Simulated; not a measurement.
# WSiH2 (septet): r2SCANh, wB97M-V, B2PLYP, RPA-PBE over vertical spin and charge gaps and displaced geometries, def2-SVP

Aim: run WSiH2 (septet) with these functionals over vertical spin and charge gaps and displaced geometries, and hold them against the top wave-function level at the same points.

The runs use an electronic-structure code, Gaussian basis; def2-SVP, all electrons in the functionals, frozen cores in the correlation of double hybrids and RPA.

Plan: r2SCANh, wB97M-V, B2PLYP, RPA-PBE, at charge 0, septet; charge 0, quintet; charge 0, nonet; charge 1, sextet; charge 1, octet; displaced geometry v1; displaced geometry v2 (not every functional at every point).

17 further runs of the same task are left out: 6 that didn't finish, 11 set aside as unsound or not needed.

### Step 1. What is computed

The geometry is a PBE0/def2-TZVP stationary point (not a proven minimum). No spin-orbit coupling is included. Elements past krypton take def2 core potentials.

4 atoms, charge 0, spin multiplicity 7.

Atoms are counted from 1 here; the program's logs count them from 0.

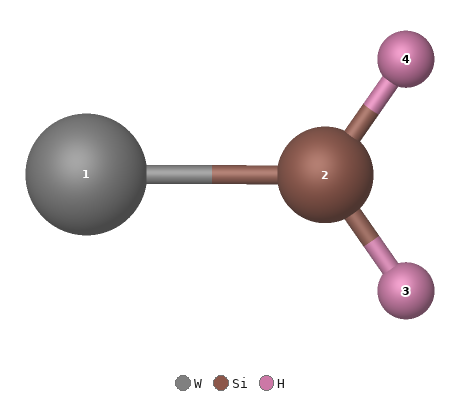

The geometry (tungsten grey, silicon brown, hydrogen pink); atoms are numbered from 1 in the order of the file.

No dispersion term is added; wB97M-V holds VV10 nonlocal correlation.

The geometry shown and the zero of energy belong to the point charge 0, septet. The yardstick, UCCSD(T), and other wave-function levels (R restricted, U unrestricted, valence and pair active spaces) come from earlier runs.

### Step 2. r2SCANh, charge 0, septet

Contents of in.yaml:

```yaml
crystal:
  periodic: [false, false, false]
  atoms:
    - {symbol: W, position_ang: [0.000000, 0.000000, 0.361868]}
    - {symbol: Si, position_ang: [0.000000, 0.000000, -2.153135]}
    - {symbol: H, position_ang: [0.000000, -1.223003, -3.003086]}
    - {symbol: H, position_ang: [0.000000, 1.223003, -3.003086]}
basis:
  gaussian: {orbitals: def2-SVP}
magnetization: {spin_polarized: true, initial_magnetization: 6}
hamiltonian: {xc: {name: r2SCANh}}
```

Command:

```
> dft run in.yaml --threads 1 --pin off --events-out ev --progress --plain --max-ram 2393MiB
```

Output, shortened:

```text
Functional definition: r2SCANh
  name "r2SCANh"
  cite "Bursch, Neugebauer, Ehlert & Grimme, J. Chem. Phys. 156, 134105 (2022) doi:10.1063/5.0086040"
  cite "Furness, Kaplan, Ning, Perdew & Sun, J. Phys. Chem. Lett. 11, 8208 (2020) doi:10.1021/acs.jpclett.0c02405"
  cite "Furness, Kaplan, Ning, Perdew & Sun, J. Phys. Chem. Lett. 11, 9248 (2020) doi:10.1021/acs.jpclett.0c03077"
  parent r2scan
[...]
587 factors; integrals over basis functions are off by at most 1.2e-3 eV
[...]
mean field -9728.04646507 eV, -357.4991136846 hartree, gradient 2.7e-5 eV, S^2 12.026266; 4 other end points of the search recorded, 0 dependent functions left out
reference -9728.04648126 eV, -357.4991142797 hartree; 18, 12 occupied and 42, 48 virtual orbitals, 587 factors
Total energy: -9728.04648126 eV, -357.4991142797 hartree
```

Run time: 11 s. Hardware: 1 thread of Arm Neoverse V2, shared host.

From the report: ⟨S²⟩ of the determinant 12.026 (pure septet: 12.00).

### Step 3. r2SCANh, charge 0, nonet

in.yaml: that of step 2 with these lines changed.

```diff
@@ -9,3 +9,3 @@
   gaussian: {orbitals: def2-SVP}
-magnetization: {spin_polarized: true, initial_magnetization: 6}
+magnetization: {spin_polarized: true, initial_magnetization: 8}
 hamiltonian: {xc: {name: r2SCANh}}
```

The command is unchanged.

Output, shortened:

```text
Functional definition: r2SCANh
  name "r2SCANh"
  cite "Bursch, Neugebauer, Ehlert & Grimme, J. Chem. Phys. 156, 134105 (2022) doi:10.1063/5.0086040"
  cite "Furness, Kaplan, Ning, Perdew & Sun, J. Phys. Chem. Lett. 11, 8208 (2020) doi:10.1021/acs.jpclett.0c02405"
  cite "Furness, Kaplan, Ning, Perdew & Sun, J. Phys. Chem. Lett. 11, 9248 (2020) doi:10.1021/acs.jpclett.0c03077"
  parent r2scan
[...]
587 factors; integrals over basis functions are off by at most 1.2e-3 eV
[...]
mean field -9724.74926900 eV, -357.3779439639 hartree, gradient 4.6e-5 eV, S^2 20.005330; 0 other end points of the search recorded, 0 dependent functions left out
reference -9724.74928332 eV, -357.3779444901 hartree; 19, 11 occupied and 41, 49 virtual orbitals, 587 factors
Total energy: -9724.74928332 eV, -357.3779444901 hartree
```

It took 4.8 s on 1 thread of Arm Neoverse V2, shared host.

From the report: ⟨S²⟩ of the determinant 20.005 (pure nonet: 20.00).

From charge 0, septet: +3.297 eV.

### Step 4. r2SCANh, displaced geometry v1

Contents of in.yaml:

```yaml
crystal:
  periodic: [false, false, false]
  atoms:
    - {symbol: W, position_ang: [0.000149, 0.002008, 0.363698]}
    - {symbol: Si, position_ang: [-0.000684, -0.014134, -2.162458]}
    - {symbol: H, position_ang: [0.047280, -1.177827, -3.055022]}
    - {symbol: H, position_ang: [-0.055497, 1.205365, -3.025220]}
basis:
  gaussian: {orbitals: def2-SVP}
magnetization: {spin_polarized: true, initial_magnetization: 6}
hamiltonian: {xc: {name: r2SCANh}}
```

Launched as before.

Output, shortened:

```text
Functional definition: r2SCANh
  name "r2SCANh"
  cite "Bursch, Neugebauer, Ehlert & Grimme, J. Chem. Phys. 156, 134105 (2022) doi:10.1063/5.0086040"
  cite "Furness, Kaplan, Ning, Perdew & Sun, J. Phys. Chem. Lett. 11, 8208 (2020) doi:10.1021/acs.jpclett.0c02405"
  cite "Furness, Kaplan, Ning, Perdew & Sun, J. Phys. Chem. Lett. 11, 9248 (2020) doi:10.1021/acs.jpclett.0c03077"
  parent r2scan
[...]
587 factors; integrals over basis functions are off by at most 1.2e-3 eV
[...]
mean field -9728.03390745 eV, -357.4986522006 hartree, gradient 2.1e-5 eV, S^2 12.026341; 3 other end points of the search recorded, 0 dependent functions left out
reference -9728.03392363 eV, -357.4986527951 hartree; 18, 12 occupied and 42, 48 virtual orbitals, 587 factors
Total energy: -9728.03392363 eV, -357.4986527951 hartree
```

It took 8.5 s on 1 thread of Arm Neoverse V2, shared host.

From the report: ⟨S²⟩ of the determinant 12.026 (pure septet: 12.00).

From charge 0, septet: +0.013 eV.

### Step 5. r2SCANh, displaced geometry v2

Contents of in.yaml:

```yaml
crystal:
  periodic: [false, false, false]
  atoms:
    - {symbol: W, position_ang: [0.022084, -0.000612, 0.360228]}
    - {symbol: Si, position_ang: [-0.142790, 0.007761, -2.143182]}
    - {symbol: H, position_ang: [-0.066170, -1.247665, -3.001313]}
    - {symbol: H, position_ang: [0.016939, 1.143071, -2.983099]}
basis:
  gaussian: {orbitals: def2-SVP}
magnetization: {spin_polarized: true, initial_magnetization: 6}
hamiltonian: {xc: {name: r2SCANh}}
```

Launched as before.

Output, shortened:

```text
Functional definition: r2SCANh
  name "r2SCANh"
  cite "Bursch, Neugebauer, Ehlert & Grimme, J. Chem. Phys. 156, 134105 (2022) doi:10.1063/5.0086040"
  cite "Furness, Kaplan, Ning, Perdew & Sun, J. Phys. Chem. Lett. 11, 8208 (2020) doi:10.1021/acs.jpclett.0c02405"
  cite "Furness, Kaplan, Ning, Perdew & Sun, J. Phys. Chem. Lett. 11, 9248 (2020) doi:10.1021/acs.jpclett.0c03077"
  parent r2scan
[...]
588 factors; integrals over basis functions are off by at most 1.0e-3 eV
[...]
mean field -9728.02096414 eV, -357.4981765426 hartree, gradient 1.2e-5 eV, S^2 12.026366; 3 other end points of the search recorded, 0 dependent functions left out
reference -9728.02098030 eV, -357.4981771365 hartree; 18, 12 occupied and 42, 48 virtual orbitals, 588 factors
Total energy: -9728.02098030 eV, -357.4981771365 hartree
```

It took 8 s on 1 thread of Arm Neoverse V2, shared host.

From the report: ⟨S²⟩ of the determinant 12.026 (pure septet: 12.00).

From charge 0, septet: +0.026 eV.

### Step 6. wB97M-V, charge 0, septet

Contents of in.yaml:

```yaml
crystal:
  periodic: [false, false, false]
  atoms:
    - {symbol: W, position_ang: [0.000000, 0.000000, 0.361868]}
    - {symbol: Si, position_ang: [0.000000, 0.000000, -2.153135]}
    - {symbol: H, position_ang: [0.000000, -1.223003, -3.003086]}
    - {symbol: H, position_ang: [0.000000, 1.223003, -3.003086]}
basis:
  gaussian: {orbitals: def2-SVP}
magnetization: {spin_polarized: true, initial_magnetization: 6}
hamiltonian: {xc: {name: wB97M-V}}
output: {forces: true, orbitals: {seedname: orbitals}}
```

Same command.

Output:

```text
Functional definition: wB97M-V
  name "wB97M-V"
  cite "Mardirossian & Head-Gordon, J. Chem. Phys. 144, 214110 (2016) doi:10.1063/1.4952647"
  cite "Becke, J. Chem. Phys. 107, 8554 (1997) doi:10.1063/1.475007"
  cite "Vydrov & Van Voorhis, J. Chem. Phys. 133, 244103 (2010) doi:10.1063/1.3521275"
  # Of w^i u^j: cxij and so on, Table III.
  parameter omega = 0.3/bohr
  parameter cx = 0.15
  parameter cx01 = 1.007
  parameter cx10 = 0.259
  parameter css00 = 0.443
  parameter css04 = -1.437
  parameter css10 = -4.535
  parameter css20 = -3.390
  parameter css43 = 4.278
  parameter cos00 = 1.000
  parameter cos10 = 1.358
  parameter cos20 = 2.924
  parameter cos21 = -8.812
  parameter cos60 = -1.390
  parameter cos61 = 9.142
  parameter b = 6.0
  parameter c = 0.01
  gx(w, u) = 1 - cx + cx01*u + cx10*w
  gss(w, u) = css00 + css04*u^4 + css10*w + css20*w^2 + css43*w^4*u^3
  gos(w, u) = cos00 + cos10*w + (cos20 + cos21*u)*w^2 + (cos60 + cos61*u)*w^6
  exchange = spin_sum(e_x_unif_sr(omega)*gx(b97_w, b97_u_x)) + cx*exact_x_sr(omega) + exact_x_lr(omega)
  correlation = spin_sum(e_c_pw_mod_same_spin*gss(b97_w, b97_u_same))
      + integral(e_c_pw_mod_opposite_spin*gos(b97_w_opposite, b97_u_opposite)) + vv10(b, c)
587 factors; integrals over basis functions are off by at most 1.2e-3 eV
188 factors; integrals over basis functions are off by at most 6.2e-4 eV
mean field evaluation 1: about -9724.0175 eV, gradient 8.3e0 eV
mean field evaluation 2: about -9724.4331 eV, gradient 3.7e0 eV
mean field evaluation 4: about -9724.5650 eV, gradient 4.8e-1 eV
mean field evaluation 8: about -9724.6045 eV, gradient 1.1e-1 eV
mean field evaluation 16: about -9724.6052 eV, gradient 8.9e-4 eV
mean field evaluation 32: about -9724.4618 eV, gradient 1.4e0 eV
mean field -9724.60520276 eV, -357.3726496272 hartree, gradient 1.9e-5 eV, S^2 12.009596; 4 other end points of the search recorded, 0 dependent functions left out
the calculation of the forces begins
reference -9724.60524242 eV, -357.3726510849 hartree; 18, 12 occupied and 42, 48 virtual orbitals, 587 factors
Total energy: -9724.60524242 eV, -357.3726510849 hartree
Atom 0 at     0.000000     0.000000     0.361868 Å, force    -0.000000     0.000000     0.063155 eV/Å
Atom 1 at     0.000000     0.000000    -2.153135 Å, force     0.000000     0.000000    -0.098566 eV/Å
Atom 2 at     0.000000    -1.223003    -3.003086 Å, force    -0.000000     0.015002     0.017706 eV/Å
Atom 3 at     0.000000     1.223003    -3.003086 Å, force    -0.000000    -0.015002     0.017706 eV/Å
Dipole moment:    -0.000000     0.000000     0.608121 e Å
```

Wall time 22 s (1 thread of Arm Neoverse V2, shared host); peak memory 0.3 GiB.

From the report: ⟨S²⟩ of the determinant 12.010 (pure septet: 12.00).

### Step 7. wB97M-V, charge 0, quintet

in.yaml: that of step 6 with these lines changed.

```diff
@@ -9,4 +9,4 @@
   gaussian: {orbitals: def2-SVP}
-magnetization: {spin_polarized: true, initial_magnetization: 6}
+magnetization: {spin_polarized: true, initial_magnetization: 4}
 hamiltonian: {xc: {name: wB97M-V}}
-output: {forces: true, orbitals: {seedname: orbitals}}
+output: {orbitals: {seedname: orbitals}}
```

Launched as before.

Output, shortened:

```text
Functional definition: wB97M-V
  name "wB97M-V"
  cite "Mardirossian & Head-Gordon, J. Chem. Phys. 144, 214110 (2016) doi:10.1063/1.4952647"
  cite "Becke, J. Chem. Phys. 107, 8554 (1997) doi:10.1063/1.475007"
  cite "Vydrov & Van Voorhis, J. Chem. Phys. 133, 244103 (2010) doi:10.1063/1.3521275"
  # Of w^i u^j: cxij and so on, Table III.
[...]
  gx(w, u) = 1 - cx + cx01*u + cx10*w
[...]
587 factors; integrals over basis functions are off by at most 1.2e-3 eV
188 factors; integrals over basis functions are off by at most 6.2e-4 eV
[...]
mean field -9725.16148669 eV, -357.3930926848 hartree, gradient 4.4e-5 eV, S^2 6.664854; 9 other end points of the search recorded, 0 dependent functions left out
reference -9725.16152781 eV, -357.3930941958 hartree; 17, 13 occupied and 43, 47 virtual orbitals, 587 factors
Total energy: -9725.16152781 eV, -357.3930941958 hartree
```

Run time: 99 s. Hardware: 1 thread of Arm Neoverse V2, shared host; peak memory 0.32 GiB.

From the report: ⟨S²⟩ of the determinant 6.665 (pure quintet: 6.00). The determinant is far from a pure spin state, so its energy mixes those of several spin states (harmless only where they are near-degenerate, as at dissociation).

From charge 0, septet: -0.556 eV.

### Step 8. wB97M-V, charge 0, nonet

in.yaml: that of step 7 with these lines changed.

```diff
@@ -9,3 +9,3 @@
   gaussian: {orbitals: def2-SVP}
-magnetization: {spin_polarized: true, initial_magnetization: 4}
+magnetization: {spin_polarized: true, initial_magnetization: 8}
 hamiltonian: {xc: {name: wB97M-V}}
```

Launched as before.

Output, shortened:

```text
Functional definition: wB97M-V
  name "wB97M-V"
  cite "Mardirossian & Head-Gordon, J. Chem. Phys. 144, 214110 (2016) doi:10.1063/1.4952647"
  cite "Becke, J. Chem. Phys. 107, 8554 (1997) doi:10.1063/1.475007"
  cite "Vydrov & Van Voorhis, J. Chem. Phys. 133, 244103 (2010) doi:10.1063/1.3521275"
  # Of w^i u^j: cxij and so on, Table III.
[...]
  gx(w, u) = 1 - cx + cx01*u + cx10*w
[...]
587 factors; integrals over basis functions are off by at most 1.2e-3 eV
188 factors; integrals over basis functions are off by at most 6.2e-4 eV
[...]
mean field -9721.01563006 eV, -357.2407352635 hartree, gradient 3.7e-5 eV, S^2 20.002459; 0 other end points of the search recorded, 0 dependent functions left out
reference -9721.01566925 eV, -357.2407367038 hartree; 19, 11 occupied and 41, 49 virtual orbitals, 587 factors
Total energy: -9721.01566925 eV, -357.2407367038 hartree
```

Wall time 12 s (1 thread of Arm Neoverse V2, shared host); peak memory 0.3 GiB.

From the report: ⟨S²⟩ of the determinant 20.002 (pure nonet: 20.00).

From charge 0, septet: +3.590 eV.

### Step 9. wB97M-V, charge 1, sextet

in.yaml: that of step 8 with these lines changed.

```diff
@@ -9,4 +9,5 @@
   gaussian: {orbitals: def2-SVP}
-magnetization: {spin_polarized: true, initial_magnetization: 8}
+total_charge: 1
+magnetization: {spin_polarized: true, initial_magnetization: 5}
 hamiltonian: {xc: {name: wB97M-V}}
-output: {orbitals: {seedname: orbitals}}
+output: {forces: true, orbitals: {seedname: orbitals}}
```

Same command.

Output:

```text
Functional definition: wB97M-V
  name "wB97M-V"
  cite "Mardirossian & Head-Gordon, J. Chem. Phys. 144, 214110 (2016) doi:10.1063/1.4952647"
  cite "Becke, J. Chem. Phys. 107, 8554 (1997) doi:10.1063/1.475007"
  cite "Vydrov & Van Voorhis, J. Chem. Phys. 133, 244103 (2010) doi:10.1063/1.3521275"
  # Of w^i u^j: cxij and so on, Table III.
  parameter omega = 0.3/bohr
  parameter cx = 0.15
  parameter cx01 = 1.007
  parameter cx10 = 0.259
  parameter css00 = 0.443
  parameter css04 = -1.437
  parameter css10 = -4.535
  parameter css20 = -3.390
  parameter css43 = 4.278
  parameter cos00 = 1.000
  parameter cos10 = 1.358
  parameter cos20 = 2.924
  parameter cos21 = -8.812
  parameter cos60 = -1.390
  parameter cos61 = 9.142
  parameter b = 6.0
  parameter c = 0.01
  gx(w, u) = 1 - cx + cx01*u + cx10*w
  gss(w, u) = css00 + css04*u^4 + css10*w + css20*w^2 + css43*w^4*u^3
  gos(w, u) = cos00 + cos10*w + (cos20 + cos21*u)*w^2 + (cos60 + cos61*u)*w^6
  exchange = spin_sum(e_x_unif_sr(omega)*gx(b97_w, b97_u_x)) + cx*exact_x_sr(omega) + exact_x_lr(omega)
  correlation = spin_sum(e_c_pw_mod_same_spin*gss(b97_w, b97_u_same))
      + integral(e_c_pw_mod_opposite_spin*gos(b97_w_opposite, b97_u_opposite)) + vv10(b, c)
587 factors; integrals over basis functions are off by at most 1.2e-3 eV
188 factors; integrals over basis functions are off by at most 6.2e-4 eV
mean field evaluation 1: about -9717.3262 eV, gradient 1.4e1 eV
mean field evaluation 2: about -9717.9621 eV, gradient 7.9e0 eV
mean field evaluation 4: about -9718.3686 eV, gradient 7.8e-1 eV
mean field evaluation 8: about -9718.4058 eV, gradient 5.4e-2 eV
mean field evaluation 16: about -9718.4060 eV, gradient 1.7e-3 eV
mean field -9718.40596472 eV, -357.1448318311 hartree, gradient 7.8e-5 eV, S^2 8.760742; 0 other end points of the search recorded, 0 dependent functions left out
the calculation of the forces begins
reference -9718.40600983 eV, -357.1448334890 hartree; 17, 12 occupied and 43, 48 virtual orbitals, 587 factors
Total energy: -9718.40600983 eV, -357.1448334890 hartree
Atom 0 at     0.000000     0.000000     0.361868 Å, force    -0.000000     0.000000    -0.606176 eV/Å
Atom 1 at     0.000000     0.000000    -2.153135 Å, force     0.000000     0.000000     0.522239 eV/Å
Atom 2 at     0.000000    -1.223003    -3.003086 Å, force    -0.000000     0.117667     0.041969 eV/Å
Atom 3 at     0.000000     1.223003    -3.003086 Å, force    -0.000000    -0.117667     0.041969 eV/Å
Dipole moment:     0.000000     0.000000    -0.350452 e Å
```

It took 17 s on 1 thread of Arm Neoverse V2, shared host; peak memory 0.3 GiB.

From the report: ⟨S²⟩ of the determinant 8.761 (pure sextet: 8.75).

From charge 0, septet: +6.199 eV.

### Step 10. wB97M-V, charge 1, octet

in.yaml: that of step 9 with these lines changed.

```diff
@@ -10,3 +10,3 @@
 total_charge: 1
-magnetization: {spin_polarized: true, initial_magnetization: 5}
+magnetization: {spin_polarized: true, initial_magnetization: 7}
 hamiltonian: {xc: {name: wB97M-V}}
```

Launched as before.

Output:

```text
Functional definition: wB97M-V
  name "wB97M-V"
  cite "Mardirossian & Head-Gordon, J. Chem. Phys. 144, 214110 (2016) doi:10.1063/1.4952647"
  cite "Becke, J. Chem. Phys. 107, 8554 (1997) doi:10.1063/1.475007"
  cite "Vydrov & Van Voorhis, J. Chem. Phys. 133, 244103 (2010) doi:10.1063/1.3521275"
  # Of w^i u^j: cxij and so on, Table III.
  parameter omega = 0.3/bohr
  parameter cx = 0.15
  parameter cx01 = 1.007
  parameter cx10 = 0.259
  parameter css00 = 0.443
  parameter css04 = -1.437
  parameter css10 = -4.535
  parameter css20 = -3.390
  parameter css43 = 4.278
  parameter cos00 = 1.000
  parameter cos10 = 1.358
  parameter cos20 = 2.924
  parameter cos21 = -8.812
  parameter cos60 = -1.390
  parameter cos61 = 9.142
  parameter b = 6.0
  parameter c = 0.01
  gx(w, u) = 1 - cx + cx01*u + cx10*w
  gss(w, u) = css00 + css04*u^4 + css10*w + css20*w^2 + css43*w^4*u^3
  gos(w, u) = cos00 + cos10*w + (cos20 + cos21*u)*w^2 + (cos60 + cos61*u)*w^6
  exchange = spin_sum(e_x_unif_sr(omega)*gx(b97_w, b97_u_x)) + cx*exact_x_sr(omega) + exact_x_lr(omega)
  correlation = spin_sum(e_c_pw_mod_same_spin*gss(b97_w, b97_u_same))
      + integral(e_c_pw_mod_opposite_spin*gos(b97_w_opposite, b97_u_opposite)) + vv10(b, c)
587 factors; integrals over basis functions are off by at most 1.2e-3 eV
188 factors; integrals over basis functions are off by at most 6.2e-4 eV
mean field evaluation 1: about -9714.0776 eV, gradient 1.2e1 eV
mean field evaluation 2: about -9714.7974 eV, gradient 5.6e0 eV
mean field evaluation 4: about -9715.0075 eV, gradient 3.9e-1 eV
mean field evaluation 8: about -9715.0348 eV, gradient 8.8e-2 eV
mean field evaluation 16: about -9715.0354 eV, gradient 5.5e-4 eV
mean field -9715.03538964 eV, -357.0209654816 hartree, gradient 5.4e-5 eV, S^2 15.752438; 1 other end points of the search recorded, 0 dependent functions left out
the calculation of the forces begins
reference -9715.03543415 eV, -357.0209671175 hartree; 18, 11 occupied and 42, 49 virtual orbitals, 587 factors
Total energy: -9715.03543415 eV, -357.0209671175 hartree
Atom 0 at     0.000000     0.000000     0.361868 Å, force    -0.000000     0.000000     1.438003 eV/Å
Atom 1 at     0.000000     0.000000    -2.153135 Å, force     0.000000     0.000000    -2.894625 eV/Å
Atom 2 at     0.000000    -1.223003    -3.003086 Å, force    -0.000000    -0.510668     0.728311 eV/Å
Atom 3 at     0.000000     1.223003    -3.003086 Å, force    -0.000000     0.510668     0.728311 eV/Å
Dipole moment:    -0.000000     0.000000    -0.272731 e Å
```

Wall time 16 s (1 thread of Arm Neoverse V2, shared host); peak memory 0.29 GiB.

From the report: ⟨S²⟩ of the determinant 15.752 (pure octet: 15.75).

From charge 0, septet: +9.570 eV.

(Part 1 of 3 ends here.)
